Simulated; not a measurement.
# KI: a relaxation

The task is a relaxation on KI. The structure is shown as the input types it.

Method: DFT, LDA, PAW with the program's default frozen-core files, scalar-relativistic; relaxation of cell and atoms.

### Step 1. The structure to begin with

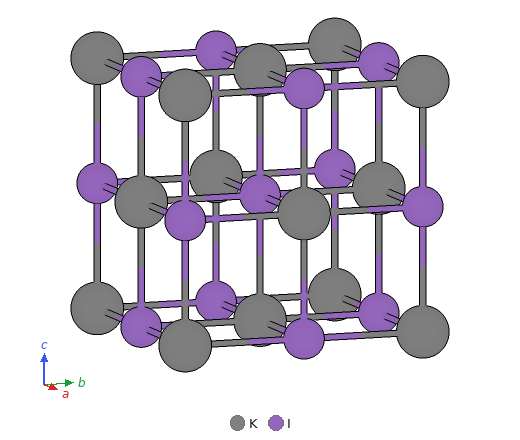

Start, viewed slightly off an axis; potassium grey, iodine purple. Atoms on the faces are drawn again on the opposite ones. The cell drawn here is the conventional one.

Coordinates:

```xyz
2
Lattice="0.0000 3.5328 3.5328 3.5328 0.0000 3.5328 3.5328 3.5328 0.0000" Properties=species:S:1:pos:R:3 pbc="T T T"
K     0.0000    0.0000    0.0000
I     3.5328    3.5328    3.5328
```

### Step 2. The run

Input file input.yaml:

```yaml
crystal:
  lattice:
    - [0.0, 3.532775, 3.532775]
    - [3.532775, 0.0, 3.532775]
    - [3.532775, 3.532775, 0.0]
  atoms:
    - { symbol: K, position: [0.0, 0.0, 0.0] }
    - { symbol: I, position: [0.5, 0.5, 0.5] }
kpoints:
  mp_grid: { grid: [6, 6, 6] }
scf:
  occupations: { method: fixed }
  max_iter: 75
hamiltonian:
  xc: lda
  pseudopotentials: { kind: paw }
relax:
  f_tol: 0.002
  max_steps: 80
  cell: {}
output:
  forces: true
  stress: true
ENCUT: 400
```

Launch:

```console
$ dft run input.yaml --threads 1 --pin off --max-ram 1228MiB --backend cpu --events-out ev --progress --plain --runs-dir out
```

The program printed:

```text
Error: YAML parse error: error: line 24 column 1: unknown field `ENCUT`, expected one of crystal, accuracy, basis, kpoints, hamiltonian, magnetization, projection, total_charge, correlation, batch, efield, external_charges, scf, relax, neb, saddle, md, ramp, phonons, dielectric, real_time, elastic, magnetic_configurations, gw, evaluate, workflow, output, checkpoint, execution
  --> <input>:24:1
   |
22 |   forces: true
23 |   stress: true
24 | ENCUT: 400
   | ^ unknown field `ENCUT`, expected one of crystal, accuracy, basis, kpoints, hamiltonian, magnetization, projection, total_charge, correlation, batch, efield, external_charges, scf, relax, neb, saddle, md, ramp, phonons, dielectric, real_time, elastic, magnetic_configurations, gw, evaluate, workflow, output, checkpoint, execution
25 | checkpoint: { write: ck, compress: false, write_wavefunctions: fa…
   |
```

It took 0.02 s on 1 thread of Intel Xeon 6975P-C (Granite Rapids), shared host; peak memory 0.031 GiB.

### Step 3. Diagnosis

The run ended at the input check. The line that matters: «line 24 column 1: unknown field `ENCUT`, expected one of crystal, accuracy, basis, kpoints, hamiltonian, magnetization, ...»

Look at the input: ENCUT is 400. A setting was typed under another program's name, or in the wrong section.

Remedy: delete ENCUT.

### Step 4. The mended run

Other changes include kpoints.mp_grid, scf.occupations, scf.max_iter.

Changes to input.yaml since step 2:

```diff
@@ -9,6 +9,5 @@
 kpoints:
-  mp_grid: { grid: [6, 6, 6] }
+  mp_grid: { grid: [12, 12, 12] }
 scf:
-  occupations: { method: fixed }
-  max_iter: 75
+  occupations: { method: fermi_dirac, width: 0.1 }
 hamiltonian:
@@ -23,2 +22 @@
   stress: true
-ENCUT: 400
```

Launch:

```console
$ dft run input.yaml --threads 1 --pin off --max-ram 1228MiB --backend cpu --events-out ev --progress --plain --runs-dir out
```

From the output:

```text
[...]
Basis set: ecut = 420 eV, 1759 PW (Γ)
[...]
k-points: 72 of 1728
[...]
SCF iter   1: F=—  HF=-8855.059140 eV  |F-HF|=—  |Δ(HF+E_count)|=         —  Δρ=4.32e-3  dr2=7.78e-3  ethr=1.77e-3  ⟨swp⟩=6.9  Hψ=7158  notcnv=0
preconditioner: auto → none  [insulator: Δε(μ)=3.589 eV  Ē_g=13.468 eV  σ=0.100 eV  W_gap=1.00  n_scr=14 (ndim 8)  ℏωp=14.8 eV  f_vac=0.139  D(μ)=0.00/eV (n_scr^D=0)  ε∞_Penn≈2.2]
SCF iter   2: F=—  HF=-8855.056500 eV  |F-HF|=—  |Δ(HF+E_count)|=   2.64e-3  Δρ=2.14e-3  dr2=1.54e-3  ethr=2.99e-5  ⟨swp⟩=2.0  Hψ=2244  notcnv=0
[...]
relax step   1: F+E_penalty+E_count = -8855.05623821 eV  Δ(F+E_penalty+E_count) = +0.000e0 eV  max|allowed force component| = 2.048e-29 eV/Å  Δτ_max = 0.0000 Å  P = -1.314 GPa  Ω = 88.182 Å³  (6 SCF iters, dr2 threshold 1.00e-7 eV, accepted)
[...]
Basis set: ecut = 420 eV, 1639 PW (Γ)
[...]
relax step   2: F+E_penalty+E_count = -8855.08233783 eV  Δ(F+E_penalty+E_count) = -2.610e-2 eV  max|allowed force component| = 1.225e-28 eV/Å  Δτ_max = 0.0000 Å  P = -0.873 GPa  Ω = 84.448 Å³  energy of the carried Pulay correction = +3.669e-4 eV  (5 SCF iters
[...]
Basis set: ecut = 420 eV, 1471 PW (Γ)
[...]
relax step   3: F+E_penalty+E_count = -8855.09704867 eV  Δ(F+E_penalty+E_count) = -1.471e-2 eV  max|allowed force component| = 8.940e-29 eV/Å  Δτ_max = 0.0000 Å  P = +0.279 GPa  Ω = 77.919 Å³  energy of the carried Pulay correction = +1.048e-3 eV  (5 SCF iters
[...]
relax step   4: F+E_penalty+E_count = -8855.09799491 eV  Δ(F+E_penalty+E_count) = -9.462e-4 eV  max|allowed force component| = 1.828e-29 eV/Å  Δτ_max = 0.0000 Å  P = -0.035 GPa  Ω = 79.407 Å³  energy of the carried Pulay correction = +8.883e-4 eV  (5 SCF iters
[...]
SCF iter   4: F=—  HF=-8855.097149 eV  |F-HF|=—  |Δ(HF+E_count)|=   4.24e-9  Δρ=1.64e-6  dr2=4.73e-10  ethr=5.78e-11  ⟨swp⟩=2.5  Hψ=2148  notcnv=0
SCF iter   5: F=-8855.097149 eV  HF=-8855.097149 eV  |F-HF|=0.00e0  |Δ(HF+E_count)|=  1.76e-10  Δρ=1.26e-7  dr2=6.54e-12  ethr=1.00e-12  ⟨swp⟩=4.5  Hψ=6279  notcnv=0
[...]
relax step   5: F+E_penalty+E_count = -8855.09714925 eV  Δ(F+E_penalty+E_count) = +8.457e-4 eV  max|allowed force component| = 2.892e-29 eV/Å  Δτ_max = 0.0000 Å  P = -0.038 GPa  Ω = 79.407 Å³  stress off target by 3.84e-2 GPa  SCF on the basis re-selected at t
[...]
SCF converged after 5 iterations
Free energy (F): -8855.097149 eV
[...]
E sigma→0 (E₀):  -8855.097149 eV
Fermi energy:    5.005171 eV
[...]
  P = ⅓ Tr σ = -0.0384 GPa (-0.384 kbar)
--- Relaxed structure (4 steps of the walk, 4 accepted, 1 SCFs on fresh bases) ---
[...]
```

It took 12 s on 1 thread of Intel Xeon 6975P-C (Granite Rapids), shared host; peak memory 0.44 GiB.

### Step 5. Results

| quantity | value |
| --- | --- |
| first try | refused |
| cause | a key that the program doesn't have there |
| second try | converged |
| energy (zero set by the potentials) | -8855.0971 eV |
| pressure | -0.04 GPa |
| gap on the mesh | 3.86 eV |
| largest force | 0.000 eV/Å |

What this shows: The second try converges. The gap of the reference lacks spin-orbit coupling, though the cell holds I.
